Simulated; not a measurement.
**Al2O3 (R-3c): As_Al, q = +2**

One charge state (+2) of a substitutional impurity in Al2O3 (R-3c), run in a cell of 80 host atoms with 1 Al taken out and 1 As put in.

Program: an electronic-structure code. Level of theory: plane-wave PAW DFT, PBEsol; relaxation and single points of a defect supercell at fixed charge in a uniform background. Results are calculated unless marked as measured.

### 1. Set-up

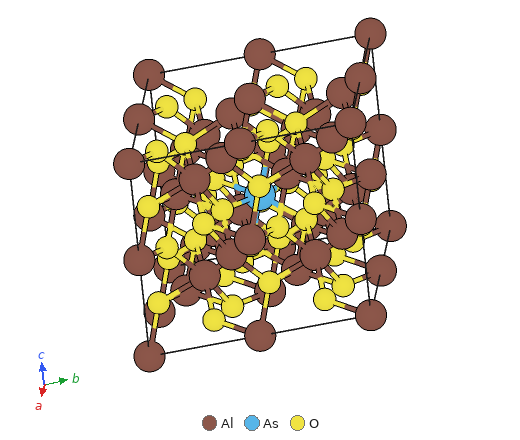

The cell as given, slightly off an axis (aluminium brown, arsenic blue, oxygen yellow). Bonds to atoms that aren't drawn are left out. Some periodic images of atoms are drawn too.

The cell holds 80 atoms: 31 Al, 1 As and 48 O. Cell: a = 10.278 Å, b = 10.278 Å, c = 10.278 Å, α = 55.3°, β = 55.3°, γ = 55.3°. It derives from Al2O3 (space group R-3c). Nearest the centre at fractional (0.426, 0.426, 0.426): As2 at 0.00 Å, O49 at 1.86 Å, O20 at 1.86 Å, O26 at 1.86 Å, O47 at 1.97 Å, O25 at 1.97 Å, O18 at 1.97 Å, Al1 at 2.66 Å. The cell carries charge +2.

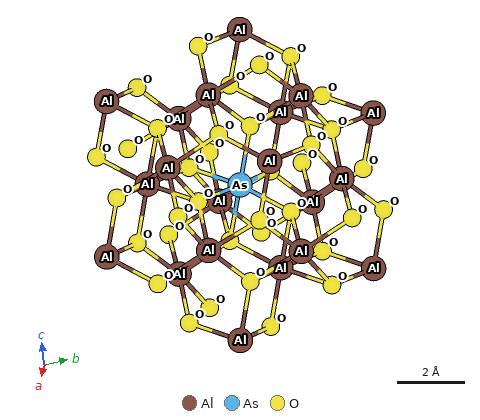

The atoms within 5 Å of the centre.

Known beforehand: the electronic dielectric constant, (3.29, 3.29, 3.26), and the static one, (9.66, 9.66, 11.75), from a response run on this crystal (DFPT, PBEsol) at that run's own cell.

The cell's shortest repeat is 9.5 Å.

### 2. Relaxation, PBEsol

Each atom starts 0.05 Å or so off its site in a random direction: a symmetric start keeps its symmetry, and would miss off-centre moves and Jahn–Teller distortions. Forces are taken at one point at (¼, ¼, ¼). The cell holds 2 electrons fewer than the neutral one, with a uniform background that keeps it neutral on the whole.

qp2.relax/input.yaml reads:

```yaml
crystal:
  lattice:
    - [4.77330533, 2.75586912, 8.67524507]
    - [-4.77330533, 2.75586912, 8.67524507]
    - [0.0, -5.51173823, 8.67524507]
  atoms:
    - { symbol: Al, position: [0.3239766, 0.3239766, 0.3239766] }
    - { symbol: As, position: [0.4260234, 0.4260234, 0.4260234] }
    - { symbol: Al, position: [0.0739766, 0.0739766, 0.0739766] }
    - { symbol: Al, position: [0.1760234, 0.1760234, 0.1760234] }
    - { symbol: O, position: [0.22208415, 0.02791585, 0.375] }
    - { symbol: O, position: [0.47208415, 0.125, 0.27791585] }
    - { symbol: O, position: [0.02791585, 0.375, 0.22208415] }
    - { symbol: O, position: [0.375, 0.22208415, 0.02791585] }
    - { symbol: O, position: [0.125, 0.27791585, 0.47208415] }
    - { symbol: O, position: [0.27791585, 0.47208415, 0.125] }
    - { symbol: Al, position: [0.3239766, 0.3239766, 0.8239766] }
    - { symbol: Al, position: [0.4260234, 0.4260234, 0.9260234] }
    - { symbol: Al, position: [0.0739766, 0.0739766, 0.5739766] }
    - { symbol: Al, position: [0.1760234, 0.1760234, 0.6760234] }
    - { symbol: O, position: [0.22208415, 0.02791585, 0.875] }
    - { symbol: O, position: [0.47208415, 0.125, 0.77791585] }
    - { symbol: O, position: [0.02791585, 0.375, 0.72208415] }
    - { symbol: O, position: [0.375, 0.22208415, 0.52791585] }
    - { symbol: O, position: [0.125, 0.27791585, 0.97208415] }
    - { symbol: O, position: [0.27791585, 0.47208415, 0.625] }
    - { symbol: Al, position: [0.3239766, 0.8239766, 0.3239766] }
    - { symbol: Al, position: [0.4260234, 0.9260234, 0.4260234] }
    - { symbol: Al, position: [0.0739766, 0.5739766, 0.0739766] }
    - { symbol: Al, position: [0.1760234, 0.6760234, 0.1760234] }
    - { symbol: O, position: [0.22208415, 0.52791585, 0.375] }
    - { symbol: O, position: [0.47208415, 0.625, 0.27791585] }
    - { symbol: O, position: [0.02791585, 0.875, 0.22208415] }
    - { symbol: O, position: [0.375, 0.72208415, 0.02791585] }
    - { symbol: O, position: [0.125, 0.77791585, 0.47208415] }
    - { symbol: O, position: [0.27791585, 0.97208415, 0.125] }
    - { symbol: Al, position: [0.3239766, 0.8239766, 0.8239766] }
    - { symbol: Al, position: [0.4260234, 0.9260234, 0.9260234] }
    - { symbol: Al, position: [0.0739766, 0.5739766, 0.5739766] }
    - { symbol: Al, position: [0.1760234, 0.6760234, 0.6760234] }
    - { symbol: O, position: [0.22208415, 0.52791585, 0.875] }
    - { symbol: O, position: [0.47208415, 0.625, 0.77791585] }
    - { symbol: O, position: [0.02791585, 0.875, 0.72208415] }
    - { symbol: O, position: [0.375, 0.72208415, 0.52791585] }
    - { symbol: O, position: [0.125, 0.77791585, 0.97208415] }
    - { symbol: O, position: [0.27791585, 0.97208415, 0.625] }
    - { symbol: Al, position: [0.8239766, 0.3239766, 0.3239766] }
    - { symbol: Al, position: [0.9260234, 0.4260234, 0.4260234] }
    - { symbol: Al, position: [0.5739766, 0.0739766, 0.0739766] }
    - { symbol: Al, position: [0.6760234, 0.1760234, 0.1760234] }
    - { symbol: O, position: [0.72208415, 0.02791585, 0.375] }
    - { symbol: O, position: [0.97208415, 0.125, 0.27791585] }
    - { symbol: O, position: [0.52791585, 0.375, 0.22208415] }
    - { symbol: O, position: [0.875, 0.22208415, 0.02791585] }
    - { symbol: O, position: [0.625, 0.27791585, 0.47208415] }
    - { symbol: O, position: [0.77791585, 0.47208415, 0.125] }
    - { symbol: Al, position: [0.8239766, 0.3239766, 0.8239766] }
    - { symbol: Al, position: [0.9260234, 0.4260234, 0.9260234] }
    - { symbol: Al, position: [0.5739766, 0.0739766, 0.5739766] }
    - { symbol: Al, position: [0.6760234, 0.1760234, 0.6760234] }
    - { symbol: O, position: [0.72208415, 0.02791585, 0.875] }
    - { symbol: O, position: [0.97208415, 0.125, 0.77791585] }
    - { symbol: O, position: [0.52791585, 0.375, 0.72208415] }
    - { symbol: O, position: [0.875, 0.22208415, 0.52791585] }
    - { symbol: O, position: [0.625, 0.27791585, 0.97208415] }
    - { symbol: O, position: [0.77791585, 0.47208415, 0.625] }
    - { symbol: Al, position: [0.8239766, 0.8239766, 0.3239766] }
    - { symbol: Al, position: [0.9260234, 0.9260234, 0.4260234] }
    - { symbol: Al, position: [0.5739766, 0.5739766, 0.0739766] }
    - { symbol: Al, position: [0.6760234, 0.6760234, 0.1760234] }
    - { symbol: O, position: [0.72208415, 0.52791585, 0.375] }
    - { symbol: O, position: [0.97208415, 0.625, 0.27791585] }
    - { symbol: O, position: [0.52791585, 0.875, 0.22208415] }
    - { symbol: O, position: [0.875, 0.72208415, 0.02791585] }
    - { symbol: O, position: [0.625, 0.77791585, 0.47208415] }
    - { symbol: O, position: [0.77791585, 0.97208415, 0.125] }
    - { symbol: Al, position: [0.8239766, 0.8239766, 0.8239766] }
    - { symbol: Al, position: [0.9260234, 0.9260234, 0.9260234] }
    - { symbol: Al, position: [0.5739766, 0.5739766, 0.5739766] }
    - { symbol: Al, position: [0.6760234, 0.6760234, 0.6760234] }
    - { symbol: O, position: [0.72208415, 0.52791585, 0.875] }
    - { symbol: O, position: [0.97208415, 0.625, 0.77791585] }
    - { symbol: O, position: [0.52791585, 0.875, 0.72208415] }
    - { symbol: O, position: [0.875, 0.72208415, 0.52791585] }
    - { symbol: O, position: [0.625, 0.77791585, 0.97208415] }
    - { symbol: O, position: [0.77791585, 0.97208415, 0.625] }
  host:
    repeats: [2, 2, 2]
    atoms:
      - { symbol: Al, position: [0.6479532, 0.6479532, 0.6479532] }
      - { symbol: Al, position: [0.8520468, 0.8520468, 0.8520468] }
      # ... 8 more atoms of the perfect host
total_charge: 2
basis:
  ecutwfc: 420
  xc_grid: 2
hamiltonian:
  xc: pbesol
  pseudopotentials: { kind: paw, paw: { folder: soft_1 }, xc_functional: pbe }
kpoints:
  mp_grid: { grid: [1, 1, 1], shift: [0.25, 0.25, 0.25] }
scf:
  occupations: { method: fixed }
  max_iter: 100
output:
  forces: true
  charged_corrections:
    epsilon: [3.29, 3.29, 3.26]
    static_epsilon: [9.66, 9.66, 11.75]
    defect_position: [0.426023, 0.426023, 0.426023]
relax:
  f_tol: 0.02
  max_steps: 80
  random_displacement: { amplitude: 0.05, seed: 3129 }
checkpoint:
  write: "../qp2.relax.run"
  compress: false
  write_wavefunctions: true
  write_every: 100000
```

On the command line:

```console
> dft run input.yaml --threads 4 --pin off --max-ram 7536MiB --backend cpu --events-out ev --progress --plain --runs-dir out
```

Numbers of over 12 decimals in the logs are rounded to 6 here.

The program printed:

```text
[... repeated set-up lines and file paths are left out, and long positions are rounded to six places ...]
Engine: dft, aarch64-unknown-linux-gnu
Pseudopotentials: kind: paw
Pseudopotential: Al, paw, valence charge 3, recommended cutoff 420 eV (normal), soft_1/Al.paw
Pseudopotential: As, paw, valence charge 15, recommended cutoff 420 eV (normal), soft_1/As.paw
Pseudopotential: O, paw, valence charge 6, recommended cutoff 420 eV (normal), soft_1/O.paw
Functional definition: PBEsol
  exchange = pbesol_x
  correlation = pbesol_c
Crystal: 80 atoms, lattice volume = 684.717 Å³
Basis set: ecut = 420 eV, 13355 PW (Γ), exchange–correlation on 144×144×144 points (8 copies of the dense FFT grid, shifted against one another)
Bands: 277, of which v1, the nominal top of the filled ones, is band 197 counted from 1 (196 counted from 0)
Symmetry: 1 space group operations
k-points: 1
Non-local potential: Al, projectors of the file, l = 0: 2, l = 1: 2, l = 2: 1
Non-local potential: As, projectors of the file, l = 0: 2, l = 1: 2, l = 2: 3, l = 3: 1
Non-local potential: O, projectors of the file, l = 0: 2, l = 1: 2, l = 2: 1
PAW form: soft (Blöchl's): semilocal exchange-correlation on the pseudo side does not see the compensation charge
PAW frozen core: Al, regenerated for the run's functional, and the local potential with it (the file was generated under x = pbe(κ = 0.804, μ = 0.219515), c = pbe(β = 0.066725))
PAW frozen core: As, regenerated for the run's functional, and the local potential with it (the file was generated under x = pbe(κ = 0.804, μ = 0.219515), c = pbe(β = 0.066725))
PAW frozen core: O, regenerated for the run's functional, and the local potential with it (the file was generated under x = pbe(κ = 0.804, μ = 0.219515), c = pbe(β = 0.066725))
PAW one-centre angular grid: Al, 110 points (default); XC on 64 Gauss nodes
PAW one-centre angular grid: As, 590 points (default); XC on 64 Gauss nodes
PAW one-centre angular grid: O, 110 points (default); XC on 64 Gauss nodes
Initial density: superposition of atomic densities (chi_scale 0.1, normalization cell, long waves kept (reshape's long-wave potential 0.30 eV rms))
Initial wavefunctions: pseudopotential atomic-orbital guess
Functional: x = pbesol(κ = 0.804, μ = 0.123457), c = pbesol(β = 0.046)
SCF iter   1: F=—  HF=-48160.508168 eV  |F-HF|=—  |Δ(HF+E_count)|=         —  Δρ=1.27e-1  dr2=1.04e2  ethr=3.10e-3  ⟨swp⟩=5.0  Hψ=894  notcnv=0  defer=78
preconditioner: auto → Resta (q_TF=auto, 2.488 Å⁻¹)  ε∞=3.3  [insulator: Δε(μ)=2.986 eV  Ē_g=18.241 eV  n_scr=174 (ndim 8)  ℏωp=27.8 eV  f_vac=0.000  ε∞_Penn≈3.3]
SCF iter   2: F=—  HF=-48131.899231 eV  |F-HF|=—  |Δ(HF+E_count)|=    2.86e1  Δρ=4.42e-2  dr2=6.78e0  ethr=3.10e-3  ⟨swp⟩=2.0  Hψ=481  notcnv=0  defer=76
SCF iter   3: F=—  HF=-48130.285243 eV  |F-HF|=—  |Δ(HF+E_count)|=    1.61e0  Δρ=2.18e-2  dr2=1.89e0  ethr=1.72e-3  ⟨swp⟩=2.0  Hψ=288  notcnv=0  defer=77
SCF iter   4: F=—  HF=-48129.919224 eV  |F-HF|=—  |Δ(HF+E_count)|=   3.66e-1  Δρ=2.43e-3  dr2=2.78e-2  ethr=4.79e-4  ⟨swp⟩=2.0  Hψ=402  notcnv=0  defer=77
SCF iter   5: F=—  HF=-48129.916526 eV  |F-HF|=—  |Δ(HF+E_count)|=   2.70e-3  Δρ=1.12e-3  dr2=5.51e-3  ethr=7.05e-6  ⟨swp⟩=3.0  Hψ=486  notcnv=0  defer=78
SCF iter   6: F=—  HF=-48129.918999 eV  |F-HF|=—  |Δ(HF+E_count)|=   2.47e-3  Δρ=3.97e-4  dr2=8.19e-4  ethr=1.40e-6  ⟨swp⟩=2.0  Hψ=396  notcnv=0  defer=78
SCF iter   7: F=—  HF=-48129.919024 eV  |F-HF|=—  |Δ(HF+E_count)|=   2.45e-5  Δρ=1.01e-4  dr2=7.52e-5  ethr=2.08e-7  ⟨swp⟩=2.0  Hψ=401  notcnv=0  defer=78
SCF iter   8: F=—  HF=-48129.919062 eV  |F-HF|=—  |Δ(HF+E_count)|=   3.79e-5  Δρ=5.68e-5  dr2=1.97e-5  ethr=2.54e-9  ⟨swp⟩=4.0  Hψ=866  notcnv=0
SCF iter   9: F=-48129.919062 eV  HF=-48129.919064 eV  |F-HF|=1.87e-6  |Δ(HF+E_count)|=   2.62e-6  Δρ=2.28e-5  dr2=3.00e-6  ethr=2.54e-9  ⟨swp⟩=4.0  Hψ=811  notcnv=0
SCF 1 converged in 9 iterations: F = -48129.919062 eV  dr2 = 3.00e-6
  greatest PAW one-centre occupation: 1.000 electrons in one spin orbital (limit 2), on the As atom at site 1 (counted from 0), in its partial waves of l = 2
relax step   1: F+E_penalty+E_count = -48129.91906249 eV  Δ(F+E_penalty+E_count) = +0.000e0 eV  max|allowed force component| = 3.070e0 eV/Å  Δτ_max = 0.0000 Å  (9 SCF iters, dr2 threshold 1.00e-5 eV, accepted)
[... the SCF cycles and remarks between the steps are left out from here to the last step ...]
relax step   2: F+E_penalty+E_count = -48132.02364209 eV  Δ(F+E_penalty+E_count) = -2.105e0 eV  max|allowed force component| = 1.640e0 eV/Å  Δτ_max = 0.0735 Å  (6 SCF iters, dr2 threshold 1.00e-4 eV, accepted)
relax step   3: F+E_penalty+E_count = -48132.90163293 eV  Δ(F+E_penalty+E_count) = -8.780e-1 eV  max|allowed force component| = 1.887e0 eV/Å  Δτ_max = 0.1494 Å  (7 SCF iters, dr2 threshold 1.00e-4 eV, accepted)
relax step   4: F+E_penalty+E_count = -48133.22288724 eV  Δ(F+E_penalty+E_count) = -3.213e-1 eV  max|allowed force component| = 5.576e-1 eV/Å  Δτ_max = 0.0642 Å  (6 SCF iters, dr2 threshold 1.00e-4 eV, accepted)
relax step   5: F+E_penalty+E_count = -48133.22514820 eV  Δ(F+E_penalty+E_count) = -2.261e-3 eV  max|allowed force component| = 4.601e-1 eV/Å  Δτ_max = 0.0399 Å  (5 SCF iters, dr2 threshold 2.71e-5 eV, accepted)
relax step   6: F+E_penalty+E_count = -48133.23395308 eV  Δ(F+E_penalty+E_count) = -8.805e-3 eV  max|allowed force component| = 1.438e-2 eV/Å  Δτ_max = 0.0191 Å  (5 SCF iters, dr2 threshold 1.85e-5 eV, accepted)
iter 1 solved again at ethr=4.85e-10 eV; its pass at ethr=3.10e-3 eV (dr2=1.91e-6 eV) is discarded
SCF iter   1: F=—  HF=-48133.233949 eV  |F-HF|=—  |Δ(HF+E_count)|=         —  Δρ=1.80e-5  dr2=1.91e-6  ethr=4.85e-10  ⟨swp⟩=1.0  Hψ=629  notcnv=0  defer=78
SCF iter   2: F=—  HF=-48133.233954 eV  |F-HF|=—  |Δ(HF+E_count)|=   5.12e-6  Δρ=6.86e-6  dr2=2.51e-7  ethr=4.85e-10  ⟨swp⟩=2.0  Hψ=394  notcnv=0  defer=78
SCF iter   3: F=-48133.233954 eV  HF=-48133.233954 eV  |F-HF|=1.12e-8  |Δ(HF+E_count)|=   7.67e-8  Δρ=3.98e-6  dr2=9.25e-8  ethr=2.54e-11  ⟨swp⟩=4.0  Hψ=765  notcnv=0
SCF 7 converged in 3 iterations: F = -48133.233954 eV  dr2 = 9.25e-8
relax step   7: F+E_penalty+E_count = -48133.23395420 eV  Δ(F+E_penalty+E_count) = -1.123e-6 eV  max|allowed force component| = 1.446e-2 eV/Å  Δτ_max = 0.0000 Å  (3 SCF iters, accepted)
NSCF: frozen V_eff on 1 k-points
the band table was solved once a step of the walk had ended and its energy, with any forces and stress, was formed, with the checks that follow a solve (1392 applications of the Hamiltonian). They found nothing against the state; [...]
SCF converged after 3 iterations
Free energy (F): -48133.233954 eV
Harris-Foulkes:  -48133.233954 eV  (|F-HF|=1.12e-8)
Internal energy: -48133.233954 eV  (E = F + TS)
E sigma→0 (E₀):  -48133.233954 eV
Fermi energy:    7.646478 eV
--- Per-component energies (eV) ---
  E_band       = 198.465494
  E_kinetic    = 9130.093638
  E_local      = -18617.516954  (includes V_loc(G=0)·N_el)
  E_nonlocal   = 2425.578105
  E_hartree    = 7514.546372
  E_xc         = -4689.935532
  E_vxc        = -5429.836357  (∫ρ·V_xc dr)
  E_paw        = -23694.207774  (= ΣΔE_a)
  E_vpaw       = -2338.981987  (= ΣTr[D̂ρ^β])
  E_aug_tail   = 0.037931  (compensation charges beyond the density's cutoff)
  E_ewald      = -20205.083299
  E_core_change = 3.253561  (= ΣΔE_core)
  E_smearing   = -0.000000  (= −TS)
  E_closure    = 0.000000  (closes the sum)
  E_deformation_potential = 37.341993  (in the stress; not in F)
  Σ components = -48133.233954   (vs F -48133.233954, Δ=0.00e0)
--- Forces (eV/Å), atoms counted from 1 ---
  atom   1  Al    -0.00030159     0.00013509     0.00216045
  atom   2  As    -0.00083587     0.00037275     0.00663934
  [... 15 atoms left out ...]
  atom  18  O      0.00767645    -0.01237802    -0.00774366
  [... 1 atom left out ...]
  atom  20  O     -0.00218373     0.00021996    -0.00319609
  [... 4 atoms left out ...]
  atom  25  O     -0.01445811    -0.00026866    -0.00661550
  atom  26  O      0.00120566     0.00141955    -0.00308924
  [... 20 atoms left out ...]
  atom  47  O      0.00688038     0.01268246    -0.00694235
  [... 1 atom left out ...]
  atom  49  O      0.00058545    -0.00167822    -0.00321794
  [... 3 atoms left out ...]
  atom  53  Al    -0.00043692    -0.00085419    -0.00061163
  [... 9 atoms left out ...]
  atom  63  Al     0.00102849    -0.00063455    -0.00066841
  [... 17 atoms left out ...]
  max |Σ_I F_I| component: 3.45e-4 eV/Å
--- Charged-cell corrections in eV (Makov–Payne, q = +2.000 e, ε = [9.660, 9.660, 11.750]) ---
  F (periodic)     = -48133.233954  (uncorrected; the corrections below are reported, never added to it)
  E_corr1          = +0.915199  (monopole, q²α_M/2ε̄L, of the cell on which ε is isotropic)
  F Makov-Payne    = -48132.318755  (F + E_corr1; no measured alignment; for a localised charge, not one spread in a band: unchecked)
  no potential alignment in this run, which stands beside a crystal: run the host's input off dft write-host-input, and read the two finished runs by dft place-levels (neither reads a slab, a wire or a sheet, whose cell leaves a vacuum)
--- Band table (eV) ---
  k-point 0: bands = ["-28.7940", "-28.7940", "-28.7468", "-28.7348", [... 269 left out ...] "20.5269", "20.5637", "20.6102", "20.6464"]
--- Relaxed structure (7 steps of the walk, 7 accepted, 0 SCFs on fresh bases) ---
  F+E_penalty+E_count = -48133.23395420 eV   max|allowed force component| = 1.446e-2 eV/Å
  atoms:
    - { symbol: Al, position: [0.318913, 0.319274, 0.319030] }
    - { symbol: As, position: [0.423680, 0.424030, 0.423797] }
    [... 15 atoms left out ...]
    - { symbol: O, position: [0.378521, 0.224600, 0.524209] }
    [... 1 atom left out ...]
    - { symbol: O, position: [0.284561, 0.465998, 0.619218] }
    [... 4 atoms left out ...]
    - { symbol: O, position: [0.224240, 0.524441, 0.378640] }
    - { symbol: O, position: [0.465641, 0.619456, 0.284677] }
    [... 20 atoms left out ...]
    - { symbol: O, position: [0.524088, 0.378877, 0.224359] }
    [... 1 atom left out ...]
    - { symbol: O, position: [0.619103, 0.284917, 0.465758] }
    [... 3 atoms left out ...]
    - { symbol: Al, position: [0.578620, 0.064835, 0.578440] }
    [... 9 atoms left out ...]
    - { symbol: Al, position: [0.578319, 0.578982, 0.064591] }
    [... 17 atoms left out ...]
```

The job ended after 61 s (4 threads of Arm Neoverse V1, shared host; peak memory 1.4 GiB; 3.8 min of CPU time).

The steps of the relaxation:

```csv
step,energy less that of the first step (eV),largest force component (eV/Å)
1,0.0000,3.0700
2,-2.1046,1.6396
3,-2.9826,1.8875
4,-3.3038,0.5576
5,-3.3061,0.4601
6,-3.3149,0.0144
7,-3.3149,0.0145
```

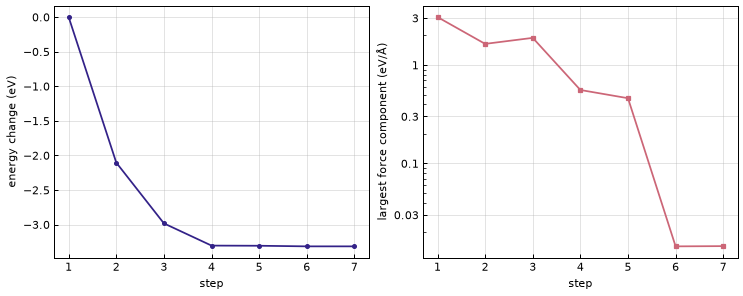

Energy and largest force along the relaxation.

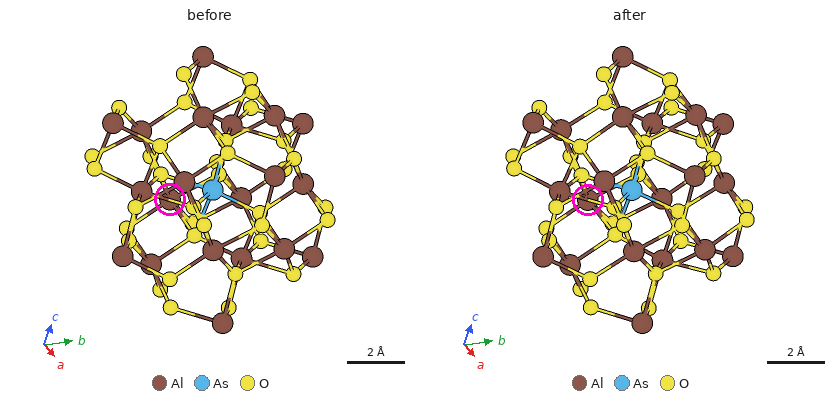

Before and after: the atoms that start within 5 Å of the centre. Al1, which moves most, is ringed if it is among them.

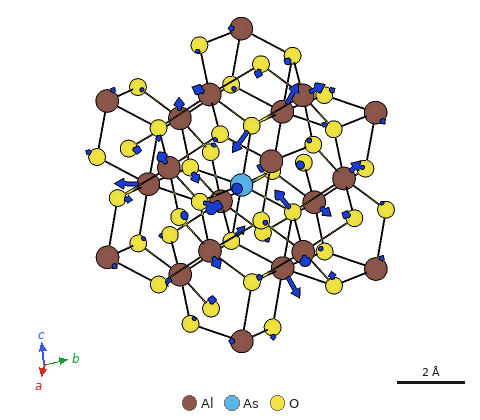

Displacements in the relaxation from the typed sites near the centre, exaggerated, the mean shift taken out; the longest in the cell stands for 0.13 Å.

The atoms that moved most (Å, from the sites as typed, ahead of the random displacement, the mean shift of all atoms taken out):

```
atom      dx      dy      dz  length
 Al1   0.000   0.000  -0.130   0.130
 O26  -0.003  -0.071  -0.048   0.085
 O20   0.062   0.033  -0.048   0.085
 O49  -0.060   0.038  -0.048   0.085
Al33  -0.066  -0.040  -0.003   0.077
Al63  -0.001   0.077  -0.003   0.077
Al53   0.068  -0.037  -0.003   0.077
Al54   0.016  -0.037   0.046   0.061
```

The largest force component ends at 0.0145 eV/Å, within the tolerance of 0.02 eV/Å. The energy fell by 3.31 eV, counted from the randomly displaced start.

Neighbours of As2 at the end:

| atom | distance (Å) |
| --- | --- |
| O49 | 1.812 |
| O20 | 1.812 |
| O26 | 1.812 |
| O18 | 1.901 |
| O47 | 1.901 |
| O25 | 1.901 |
| Al1 | 2.727 |
| Al53 | 2.865 |
| Al63 | 2.866 |
| Al33 | 2.866 |

[end of part 1 of 2]

[Logs are printed without paths, hosts, clocks, repeated set-up lines and the standing remarks that a program may print on its own settings, such as how far it seeks lower states.]

[Hosts, paths, dates, database ids (printed as entryN), source tags and the programs' standing remarks are cut or masked in the printed files.]

[A defect's name tells the site on which it was built; relaxed atoms can leave that site.]

[For some hosts the program warned that the k-mesh of the response run may be too coarse for force constants and the static dielectric constant; such warnings are not shown here.]
